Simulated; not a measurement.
# Geometry relaxation, with input and output: Ta36HN18 (part 1 of 4)

- system: Ta36HN18 (defect cell, 55 atoms in the cell)
- method: DFT PBE, scalar-relativistic, plane waves, PAW, spin-polarised

The structure derives from a Materials Project entry.

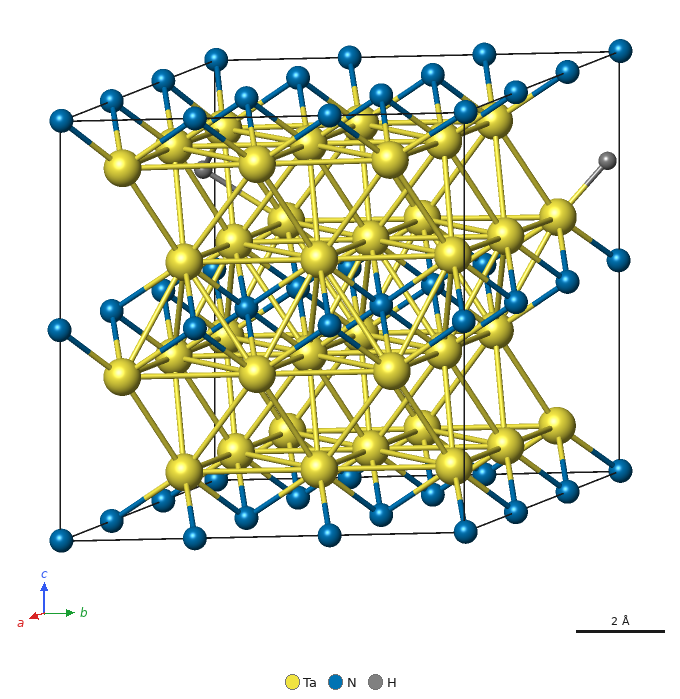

Figure 1. The input geometry (ball-and-stick view of the cell of the calculation, seen slightly off an axis). An atom can appear more than once, as a periodic image.

Input:
```yaml
crystal:
  lattice:
    - [9.338585, 0.0, 0.0]
    - [-4.669292, 8.087451, 0.0]
    - [0.0, 0.0, 9.739682]
  atoms:
    - { symbol: Ta, position: [0.222222, 0.111111, 0.372644] }
    - { symbol: Ta, position: [0.2186034352, 0.1048531276, 0.8671690771], spin: 0.5 }
    - { symbol: Ta, position: [0.222222, 0.444444, 0.372644] }
    - { symbol: Ta, position: [0.222222, 0.444444, 0.872644] }
    - { symbol: Ta, position: [0.222222, 0.777778, 0.372644] }
    - { symbol: Ta, position: [0.2247219299, 0.7767125897, 0.8724966756] }
    - { symbol: Ta, position: [0.555556, 0.111111, 0.372644] }
    - { symbol: Ta, position: [0.555556, 0.111111, 0.872644] }
    - { symbol: Ta, position: [0.555556, 0.444444, 0.372644] }
    - { symbol: Ta, position: [0.555556, 0.444444, 0.872644] }
    - { symbol: Ta, position: [0.555556, 0.777778, 0.372644] }
    - { symbol: Ta, position: [0.555556, 0.777778, 0.872644] }
    - { symbol: Ta, position: [0.888889, 0.111111, 0.372644] }
    - { symbol: Ta, position: [0.8925867715, 0.1132676246, 0.8704355173] }
    - { symbol: Ta, position: [0.888889, 0.444444, 0.372644] }
    - { symbol: Ta, position: [0.888889, 0.444444, 0.872644] }
    - { symbol: Ta, position: [0.888889, 0.777778, 0.372644] }
    - { symbol: Ta, position: [0.8829579805, 0.7709943606, 0.8750297853], spin: 0.5 }
    - { symbol: Ta, position: [0.111111, 0.222222, 0.127356] }
    - { symbol: Ta, position: [0.1114836727, 0.2192285879, 0.6291095701], spin: 0.5 }
    - { symbol: Ta, position: [0.111111, 0.555556, 0.127356] }
    - { symbol: Ta, position: [0.111111, 0.555556, 0.627356] }
    - { symbol: Ta, position: [0.111111, 0.888889, 0.127356] }
    - { symbol: Ta, position: [0.1155959292, 0.8926141983, 0.6248651609], spin: 0.5 }
    - { symbol: Ta, position: [0.444444, 0.222222, 0.127356] }
    - { symbol: Ta, position: [0.4399800195, 0.2164011477, 0.625635564] }
    - { symbol: Ta, position: [0.444444, 0.555556, 0.127356] }
    - { symbol: Ta, position: [0.444444, 0.555556, 0.627356] }
    - { symbol: Ta, position: [0.444444, 0.888889, 0.127356] }
    - { symbol: Ta, position: [0.444444, 0.888889, 0.627356] }
    - { symbol: Ta, position: [0.777778, 0.222222, 0.127356] }
    - { symbol: Ta, position: [0.777778, 0.222222, 0.627356] }
    - { symbol: Ta, position: [0.777778, 0.555556, 0.127356] }
    - { symbol: Ta, position: [0.777778, 0.555556, 0.627356] }
    - { symbol: Ta, position: [0.777778, 0.888889, 0.127356] }
    - { symbol: Ta, position: [0.7778568009, 0.8863283566, 0.6302334103] }
    - { symbol: "N", position: [-0.0056896135, 0.0010225274, 0.0005837119] }
    - { symbol: "N", position: [-0.0057886296, -0.0036703356, 0.5021367977] }
    - { symbol: "N", position: [0.0, 0.333333, 0.0] }
    - { symbol: "N", position: [0.0, 0.333333, 0.5] }
    - { symbol: "N", position: [0.0, 0.666667, 0.0] }
    - { symbol: "N", position: [0.0, 0.666667, 0.5] }
    - { symbol: "N", position: [0.333333, 0.0, 0.0] }
    - { symbol: "N", position: [0.333333, 0.0, 0.5] }
    - { symbol: "N", position: [0.333333, 0.333333, 0.0] }
    - { symbol: "N", position: [0.333333, 0.333333, 0.5] }
    - { symbol: "N", position: [0.333333, 0.666667, 0.0] }
    - { symbol: "N", position: [0.333333, 0.666667, 0.5] }
    - { symbol: "N", position: [0.666667, 0.0, 0.0] }
    - { symbol: "N", position: [0.666667, 0.0, 0.5] }
    - { symbol: "N", position: [0.666667, 0.333333, 0.0] }
    - { symbol: "N", position: [0.666667, 0.333333, 0.5] }
    - { symbol: "N", position: [0.666667, 0.666667, 0.0] }
    - { symbol: "N", position: [0.666667, 0.666667, 0.5] }
    - { symbol: H, position: [0.0836506116, 0.003324013, 0.7519644361], spin: 0.5 }
magnetization:
  spin_polarized: true
basis:
  ecutwfc: 420
  fft_grid_basis: typed
kpoints:
  mp_grid: { grid: [3, 3, 1] }
hamiltonian:
  xc: pbe
  pseudopotentials: { kind: paw }
scf:
  occupations: { method: gaussian, width: 0.05 }
output:
  forces: true
  stress: false
  eigenvalues: false
  bader: false
  write_density: false
  volumetric_format: npy
  populations: true
relax:
  adjacent_minimum: "off"
  max_steps: 30
  f_tol: 0.05
```

Machine: 8 threads of Arm Neoverse V1, 24 GiB of memory available, shared host.

Run as:
```bash
dft run input.yaml --threads 8 --pin off --max-ram 16384MiB --backend cpu --events-out ev --progress --plain --runs-dir out
```

What the program printed:
```
settings of this run that can trade accuracy for cost: output.eigenvalues: false. Do not mix this run's numbers with those of runs without the same settings; the input reference describes each key
Engine: dft, aarch64-unknown-linux-gnu
Pseudopotentials: kind: paw
Pseudopotential: Ta, paw, valence charge 13, recommended cutoff 420 eV (normal), Ta.paw
Pseudopotential: N, paw, valence charge 5, recommended cutoff 420 eV (normal), N.paw
Pseudopotential: H, paw, valence charge 1, recommended cutoff 420 eV (normal), H.paw
Functional definition: PBE
  parameter kappa = 0.804
  parameter beta = 0.06672455060314922
  exchange = pbe_x(kappa = kappa, mu = beta*pi^2/3)
  correlation = pbe_c(beta = beta)
Crystal: 55 atoms, lattice volume = 735.593 Å³
Basis set: ecut = 420 eV, 14385 PW (Γ), exchange–correlation on 128×128×144 points (8 copies of the dense FFT grid, shifted against one another)
Bands: 337, of which v1, the nominal top of the filled ones, is band 280 counted from 1 (279 counted from 0)
Symmetry: 1 space group operations
Space group: P1 (ITA 1), of the structure as read, at distance tolerance 9.0e-5 Å
Magnetic group: BNS 1.1 (UNI 1), of the structure as read, at distance tolerance 9.0e-5 Å
k-points: 5 of 9 (time reversal used)
Non-local potential: Ta, projectors of the file, l = 0: 3, l = 1: 2, l = 2: 2, l = 3: 1
Non-local potential: N, projectors of the file, l = 0: 2, l = 1: 2, l = 2: 1
Non-local potential: H, projectors of the file, l = 0: 2, l = 1: 1
PAW form: soft (Blöchl's): semilocal exchange-correlation on the pseudo side does not see the compensation charge
PAW one-centre angular grid: Ta, 590 points (default); XC on 64 Gauss nodes
PAW one-centre angular grid: N, 110 points (default); XC on 64 Gauss nodes
PAW one-centre angular grid: H, 110 points (default); XC on 64 Gauss nodes
Initial density: superposition of atomic densities (chi_scale 0.1, normalization cell, long waves kept (reshape's long-wave potential 0.06 eV rms))
Starting moments: Σ|m| = 2.5 μB on 5 of 55 sites
Initial wavefunctions: pseudopotential atomic-orbital guess
Functional: x = pbe(κ = 0.804, μ = 0.2195149727645171), c = pbe(β = 0.06672455060314922)
SCF iter   1: F=—  HF=-364546.579262 eV  |F-HF|=—  |Δ(HF+E_count)|=         —  Δρ=3.00e-2 (↑2.89e-2 ↓3.00e-2)  dr2=6.52e1  dr2_m=1.61e-1  M=0.890 μB ∫|m|=1.158 μB  β_m=0.30  ethr=3.10e-3  ⟨swp⟩=5.0  Hψ=12414  notcnv=0  defer=121
Mixer restart at iter 1: flushing history
preconditioner: auto → Kerker (q_TF=auto, 2.606 Å⁻¹)  [metal: Δε(μ)=0.004 eV  Ē_g=7.646 eV  σ=0.050 eV  W_gap=0.05  n_scr=212 (ndim 8)  ℏωp=22.5 eV  f_vac=0.000  D(μ)=38.91/eV (n_scr^D=386)]
spin=Collinear: Kerker preconditioning applied to the charge; magnetization (m = ρ↑ − ρ↓) channel mixes plain (no charge-response kernel on spin).
SCF iter   2: F=—  HF=-364541.039208 eV  |F-HF|=—  |Δ(HF+E_count)|=    5.54e0  Δρ=2.25e-2 (↑2.17e-2 ↓2.25e-2)  dr2=3.95e1  dr2_m=9.96e-2  M=0.652 μB ∫|m|=0.991 μB  β_m=0.65  ethr=3.10e-3  ⟨swp⟩=2.0  Hψ=4549  notcnv=0  defer=481
SCF iter   3: F=—  HF=-364532.092844 eV  |F-HF|=—  |Δ(HF+E_count)|=    8.95e0  Δρ=4.91e-3 (↑4.48e-3 ↓4.91e-3)  dr2=2.11e0  dr2_m=2.03e-3  M=0.138 μB ∫|m|=0.340 μB  β_m=0.64  ethr=3.10e-3  ⟨swp⟩=3.0  Hψ=5457  notcnv=0  defer=493
SCF iter   4: F=—  HF=-364531.649809 eV  |F-HF|=—  |Δ(HF+E_count)|=   4.43e-1  Δρ=2.19e-3 (↑2.08e-3 ↓2.19e-3)  dr2=1.46e-1  dr2_m=1.04e-3  M=0.050 μB ∫|m|=0.168 μB  β_m=0.82  ethr=3.78e-4  ⟨swp⟩=3.8  Hψ=5034  notcnv=0  defer=491
SCF iter   5: F=—  HF=-364531.628488 eV  |F-HF|=—  |Δ(HF+E_count)|=         —  Δρ=4.52e-4 (↑4.52e-4 ↓4.05e-4)  dr2=1.27e-2  dr2_m=4.20e-5  M=0.019 μB ∫|m|=0.039 μB  β_m=0.82  ethr=2.61e-5  ⟨swp⟩=2.0  Hψ=4646  notcnv=0  defer=491
SCF iter   6: F=—  HF=-364531.629647 eV  |F-HF|=—  |Δ(HF+E_count)|=   1.16e-3  Δρ=1.82e-4 (↑1.82e-4 ↓1.68e-4)  dr2=2.40e-3  dr2_m=8.74e-6  M=0.010 μB ∫|m|=0.020 μB  β_m=0.91  ethr=2.27e-6  ⟨swp⟩=2.0  Hψ=4162  notcnv=0  defer=491
SCF iter   7: F=—  HF=-364531.629615 eV  |F-HF|=—  |Δ(HF+E_count)|=   3.18e-5  Δρ=7.28e-5 (↑7.06e-5 ↓7.28e-5)  dr2=3.46e-4  dr2_m=4.05e-7  M=0.003 μB ∫|m|=0.006 μB  β_m=0.88  ethr=4.28e-7  ⟨swp⟩=2.0  Hψ=4546  notcnv=0  defer=491
SCF iter   8: F=—  HF=-364531.629703 eV  |F-HF|=—  |Δ(HF+E_count)|=   8.79e-5  Δρ=3.27e-5 (↑3.04e-5 ↓3.27e-5)  dr2=9.69e-5  dr2_m=1.26e-7  M=0.002 μB ∫|m|=0.003 μB  β_m=0.94  ethr=6.18e-8  ⟨swp⟩=2.0  Hψ=4615  notcnv=0  defer=491
SCF iter   9: F=-364531.629691 eV  HF=-364531.629704 eV  |F-HF|=1.26e-5  |Δ(HF+E_count)|=   6.37e-7  Δρ=1.60e-5 (↑1.60e-5 ↓1.44e-5)  dr2=1.53e-5  dr2_m=4.82e-8  M=0.001 μB ∫|m|=0.002 μB  ethr=1.12e-8  ⟨swp⟩=2.0  Hψ=9278  notcnv=0
WARN: the starting moments were not kept: the SCF closed with an absolute magnetisation of 2.2e-3 μB, where they sum to 2.5 μB in size (5 sites). That is at most 0.1 of that sum. Measured as dr2_m measures the in/out step, that magnetisation stands 3.9e-8 eV from none, at or under the dr2_threshold of 6.3e-5 eV: it is no larger than a step whose dr2_m would equal this threshold. The system may hold no moment; this SCF shows only that its start led to no more than that. To try another start: raise the starting moments (crystal.atoms[].spin, magnetization.per_species, magnetization.initial_magnetization, or on a non-collinear deck that types none of these the spinor_matrix: blocks that start its atoms; where the total moment is fixed, keep their sum and leave initial_magnetization as it is; typed ones take the place of any that the run laid by itself, positive ones on a crystal's lanthanoids without a Hubbard term where scf.initial_density.shell_occupations: [] is typed) or, if the notice of its spin-set hold's release reads "site moments contracting" or "site moments show no strong build", lengthen the hold (scf.mixing.spin_hold: { on: { confirm: 4 } }). Each may lead to a state that holds a moment. A second SCF, from the converged charge density, with the starting moments and any scf.initial_density.shell_occupations laid on it anew, would have followed, and was not run: the deck does not ask for one (magnetization.retry_lost_moments is false, the default). To let it run, set magnetization.retry_lost_moments: true and run the deck again, where that key's refused combinations let it; where memory then withholds it, that run's warning says so.
SCF 1 converged in 9 iterations: F = -364531.629691 eV  dr2 = 1.53e-5
  greatest PAW one-centre occupation: 0.999 electrons in one spin orbital (limit 2), on the Ta atom at site 23 (counted from 0), in its partial waves of l = 0
relax step   1: F+E_penalty+E_count = -364531.62969137 eV  Δ(F+E_penalty+E_count) = +0.000e0 eV  max|allowed force component| = 2.947e0 eV/Å  Δτ_max = 0.0000 Å  (9 SCF iters, dr2 threshold 6.25e-5 eV, accepted)
Initial density: handed on by an earlier stage of this run
Starting moments: Σ|m| = 2.5 μB on 5 of 55 sites; this step starts from the density that it was given
Initial wavefunctions: those handed on with the density
iter 1 solved again at ethr=2.03e-4 eV; its pass at ethr=3.10e-3 eV (dr2=1.14e0 eV) is discarded
SCF iter   1: F=—  HF=-364532.333539 eV  |F-HF|=—  |Δ(HF+E_count)|=         —  Δρ=5.25e-3 (↑3.72e-3 ↓5.25e-3)  dr2=1.14e0  dr2_m=2.01e-2  M=-0.011 μB ∫|m|=0.077 μB  β_m=0.30  ethr=2.03e-4  ⟨swp⟩=1.8  Hψ=9704  notcnv=0  defer=486
preconditioner: auto → Kerker (q_TF=auto, 2.606 Å⁻¹)  [metal: Δε(μ)=0.036 eV  Ē_g=7.759 eV  σ=0.050 eV  W_gap=0.37  n_scr=212 (ndim 8)  ℏωp=22.5 eV  f_vac=0.000  D(μ)=32.31/eV (n_scr^D=266)]
spin=Collinear: Kerker preconditioning applied to the charge; magnetization (m = ρ↑ − ρ↓) channel mixes plain (no charge-response kernel on spin).
SCF iter   2: F=—  HF=-364532.277212 eV  |F-HF|=—  |Δ(HF+E_count)|=   5.63e-2  Δρ=3.85e-3 (↑2.68e-3 ↓3.85e-3)  dr2=6.27e-1  dr2_m=1.11e-2  M=-0.009 μB ∫|m|=0.059 μB  β_m=0.65  ethr=2.03e-4  ⟨swp⟩=1.1  Hψ=3371  notcnv=0  defer=486
SCF iter   3: F=—  HF=-364532.215530 eV  |F-HF|=—  |Δ(HF+E_count)|=   6.17e-2  Δρ=7.95e-4 (↑7.04e-4 ↓7.95e-4)  dr2=1.04e-1  dr2_m=1.05e-4  M=-0.003 μB ∫|m|=0.012 μB  β_m=0.74  ethr=1.12e-4  ⟨swp⟩=2.2  Hψ=4636  notcnv=0  defer=486
SCF iter   4: F=—  HF=-364532.197511 eV  |F-HF|=—  |Δ(HF+E_count)|=   1.80e-2  Δρ=3.87e-4 (↑3.57e-4 ↓3.87e-4)  dr2=2.09e-2  dr2_m=4.36e-5  M=-0.001 μB ∫|m|=0.004 μB  β_m=0.87  ethr=1.86e-5  ⟨swp⟩=2.0  Hψ=4953  notcnv=0  defer=486
SCF iter   5: F=—  HF=-364532.196144 eV  |F-HF|=—  |Δ(HF+E_count)|=   1.37e-3  Δρ=2.35e-4 (↑2.27e-4 ↓2.35e-4)  dr2=2.35e-3  dr2_m=1.89e-6  M=-0.000 μB ∫|m|=0.001 μB  β_m=0.81  ethr=3.74e-6  ⟨swp⟩=2.0  Hψ=4605  notcnv=0  defer=486
SCF iter   6: F=—  HF=-364532.200324 eV  |F-HF|=—  |Δ(HF+E_count)|=   4.18e-3  Δρ=1.35e-4 (↑1.33e-4 ↓1.35e-4)  dr2=2.41e-3  dr2_m=7.38e-8  M=-0.000 μB ∫|m|=0.001 μB  β_m=0.90  ethr=4.20e-7  ⟨swp⟩=2.0  Hψ=4724  notcnv=0  defer=486
SCF iter   7: F=—  HF=-364532.201749 eV  |F-HF|=—  |Δ(HF+E_count)|=   1.43e-3  Δρ=5.14e-5 (↑5.14e-5 ↓5.08e-5)  dr2=3.62e-4  dr2_m=2.43e-7  M=-0.000 μB ∫|m|=0.001 μB  β_m=0.95  ethr=4.20e-7  ⟨swp⟩=2.0  Hψ=4554  notcnv=0  defer=486
SCF iter   8: F=—  HF=-364532.201739 eV  |F-HF|=—  |Δ(HF+E_count)|=   9.76e-6  Δρ=2.26e-5 (↑2.19e-5 ↓2.26e-5)  dr2=2.38e-5  dr2_m=3.94e-8  M=-0.000 μB ∫|m|=0.000 μB  β_m=0.88  ethr=6.47e-8  ⟨swp⟩=2.0  Hψ=4546  notcnv=0  defer=486
SCF iter   9: F=-364532.201734 eV  HF=-364532.201739 eV  |F-HF|=5.52e-6  |Δ(HF+E_count)|=   2.50e-7  Δρ=8.11e-6 (↑7.97e-6 ↓8.11e-6)  dr2=6.14e-6  dr2_m=4.66e-9  M=-0.000 μB ∫|m|=0.000 μB  ethr=4.25e-9  ⟨swp⟩=1.0  Hψ=8132  notcnv=0
the starting moments were not kept: the SCF closed with an absolute magnetisation of 1.1e-4 μB, where they sum to 2.5 μB in size (5 sites). That is at most 0.1 of that sum. Measured as dr2_m measures the in/out step, that magnetisation stands 4.1e-10 eV from none, at or under the dr2_threshold of 1.0e-4 eV: it is no larger than a step whose dr2_m would equal this threshold.
SCF 2 converged in 9 iterations: F = -364532.201734 eV  dr2 = 6.14e-6
  greatest PAW one-centre occupation: 0.999 electrons in one spin orbital (limit 2), on the Ta atom at site 1 (counted from 0), in its partial waves of l = 0
relax step   2: F+E_penalty+E_count = -364532.20173371 eV  Δ(F+E_penalty+E_count) = -5.720e-1 eV  max|allowed force component| = 8.798e-1 eV/Å  Δτ_max = 0.1935 Å  (9 SCF iters, dr2 threshold 1.00e-4 eV, accepted)
SCF iter   1: F=—  HF=-364532.510990 eV  |F-HF|=—  |Δ(HF+E_count)|=         —  Δρ=3.25e-3 (↑1.73e-3 ↓3.25e-3)  dr2=2.26e-1  dr2_m=1.41e-2  M=-0.010 μB ∫|m|=0.061 μB  β_m=0.65  ethr=9.93e-4  ⟨swp⟩=4.3  Hψ=5719  notcnv=0  defer=482
preconditioner: auto → Kerker (q_TF=auto, 2.296 Å⁻¹)  [metal: Δε(μ)=0.043 eV  Ē_g=7.785 eV  σ=0.050 eV  W_gap=0.43  n_scr=144 (ndim 8)  ℏωp=22.5 eV  f_vac=0.000  D(μ)=32.52/eV (n_scr^D=290)]
spin=Collinear: Kerker preconditioning applied to the charge; magnetization (m = ρ↑ − ρ↓) channel mixes plain (no charge-response kernel on spin).
SCF iter   2: F=—  HF=-364532.512466 eV  |F-HF|=—  |Δ(HF+E_count)|=   1.48e-3  Δρ=1.47e-3 (↑7.52e-4 ↓1.47e-3)  dr2=3.40e-2  dr2_m=3.00e-3  M=-0.008 μB ∫|m|=0.034 μB  β_m=0.62  ethr=4.03e-5  ⟨swp⟩=2.0  Hψ=5027  notcnv=0  defer=482
SCF iter   3: F=—  HF=-364532.512677 eV  |F-HF|=—  |Δ(HF+E_count)|=   2.12e-4  Δρ=6.70e-4 (↑3.44e-4 ↓6.70e-4)  dr2=1.06e-2  dr2_m=6.09e-4  M=-0.005 μB ∫|m|=0.019 μB  β_m=0.81  ethr=6.08e-6  ⟨swp⟩=2.0  Hψ=4540  notcnv=0  defer=482
SCF iter   4: F=—  HF=-364532.511656 eV  |F-HF|=—  |Δ(HF+E_count)|=   1.02e-3  Δρ=9.49e-5 (↑8.65e-5 ↓9.49e-5)  dr2=6.26e-4  dr2_m=2.98e-6  M=-0.002 μB ∫|m|=0.004 μB  β_m=0.83  ethr=1.90e-6  ⟨swp⟩=2.4  Hψ=4545  notcnv=0  defer=482
SCF iter   5: F=—  HF=-364532.511815 eV  |F-HF|=—  |Δ(HF+E_count)|=   1.59e-4  Δρ=4.25e-5 (↑4.10e-5 ↓4.25e-5)  dr2=9.79e-5  dr2_m=6.26e-7  M=-0.001 μB ∫|m|=0.002 μB  β_m=0.82  ethr=1.12e-7  ⟨swp⟩=2.0  Hψ=4694  notcnv=0  defer=482
SCF iter   6: F=—  HF=-364532.512010 eV  |F-HF|=—  |Δ(HF+E_count)|=   1.95e-4  Δρ=2.71e-5 (↑2.71e-5 ↓2.56e-5)  dr2=7.67e-5  dr2_m=6.72e-8  M=-0.001 μB ∫|m|=0.001 μB  β_m=0.91  ethr=1.75e-8  ⟨swp⟩=2.0  Hψ=4671  notcnv=0  defer=482
SCF iter   7: F=—  HF=-364532.512071 eV  |F-HF|=—  |Δ(HF+E_count)|=   6.12e-5  Δρ=1.80e-5 (↑1.80e-5 ↓1.74e-5)  dr2=3.61e-5  dr2_m=1.62e-8  M=-0.000 μB ∫|m|=0.001 μB  β_m=0.96  ethr=1.37e-8  ⟨swp⟩=2.0  Hψ=4552  notcnv=0  defer=482
SCF iter   8: F=-364532.512061 eV  HF=-364532.512072 eV  |F-HF|=1.03e-5  |Δ(HF+E_count)|=   7.97e-7  Δρ=1.15e-5 (↑1.09e-5 ↓1.15e-5)  dr2=1.11e-5  dr2_m=9.20e-9  M=-0.000 μB ∫|m|=0.000 μB  ethr=6.46e-9  ⟨swp⟩=2.0  Hψ=9304  notcnv=0
the starting moments were not kept: the SCF closed with an absolute magnetisation of 3.7e-4 μB, where they sum to 2.5 μB in size (5 sites). That is at most 0.1 of that sum. Measured as dr2_m measures the in/out step, that magnetisation stands 1.7e-9 eV from none, at or under the dr2_threshold of 4.8e-5 eV: it is no larger than a step whose dr2_m would equal this threshold.
SCF 3 converged in 8 iterations: F = -364532.512061 eV  dr2 = 1.11e-5
relax step   3: F+E_penalty+E_count = -364532.51206141 eV  Δ(F+E_penalty+E_count) = -3.103e-1 eV  max|allowed force component| = 4.883e-1 eV/Å  Δτ_max = 0.2000 Å  (8 SCF iters, dr2 threshold 4.84e-5 eV, accepted)
```

The run behind this (55 atoms in its input) took 7.3 min of wall time on 8 threads of Arm Neoverse V1. The machine was shared, and the program was a development build.
